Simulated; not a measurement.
# Zone-centre vibrations of MgH₂

MgH₂, tetragonal, space group P4₂/nmc (No. 137), a = 3.317 Å and c = 5.111 Å. Zone-centre modes computed with PBEsol by linear response (a plane-wave cutoff of 1143 eV and 8 × 8 × 6 k-points), at the computed lattice constants. Each line is drawn with a width of 12 cm⁻¹, chosen for the plot; the lines are those of transverse modes, and the longitudinal ones of polar modes lie higher.

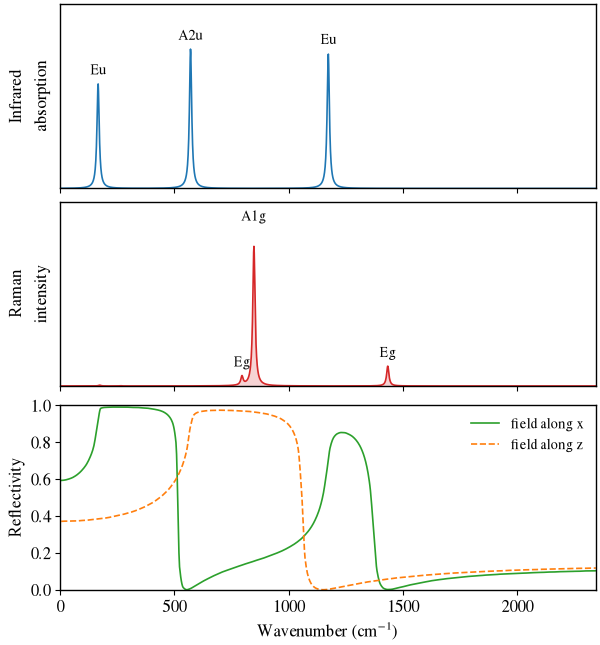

Of the 18 modes at the zone centre three are acoustic. The other 15 lie at ten frequencies. The strongest infrared line is the A2u one at 571.1 cm⁻¹. In the Raman spectrum the A1g mode at 848.4 cm⁻¹ stands out. No mode appears in both spectra, as must be in a crystal with inversion symmetry. The modes at 1094 and 1115 cm⁻¹ have next to no strength in either spectrum. With the field along x more than 80 % of the light is reflected from about 150 to 505 cm⁻¹ and from about 1190 to 1300 cm⁻¹: reststrahlen bands. The reflectivity treats each mode as an oscillator whose damping is assumed to be 2 % of its frequency.

| frequency (cm⁻¹) | modes | symmetry | infrared (strongest = 100) | Raman (strongest = 100) |
| --- | --- | --- | --- | --- |
| 166.4 | 2 | Eu | 75 | 0 |
| 173.6 | 2 | Eg | 0 | 0.6 |
| 263.4 | 1 | B1g | 0 | 0.2 |
| 571.1 | 1 | A2u | 100 | 0 |
| 796.0 | 2 | Eg | 0 | 6.2 |
| 848.4 | 1 | A1g | 0 | 100 |
| 1093.7 | 1 | B1g | 0 | 0 |
| 1114.7 | 1 | B2u | 0 | 0 |
| 1173.7 | 2 | Eu | 97 | 0 |
| 1434.1 | 2 | Eg | 0 | 14 |

The structure is taken as given: this run doesn't tell whether it is the form that the compound takes at room conditions.

Run time: 5.2 min on 4 threads of Arm Neoverse V2, shared host (DFPT phonons and Raman tensors, PBEsol, MgH2, 6 atoms, k-mesh 8×8×6, cutoff 1142.9 eV).
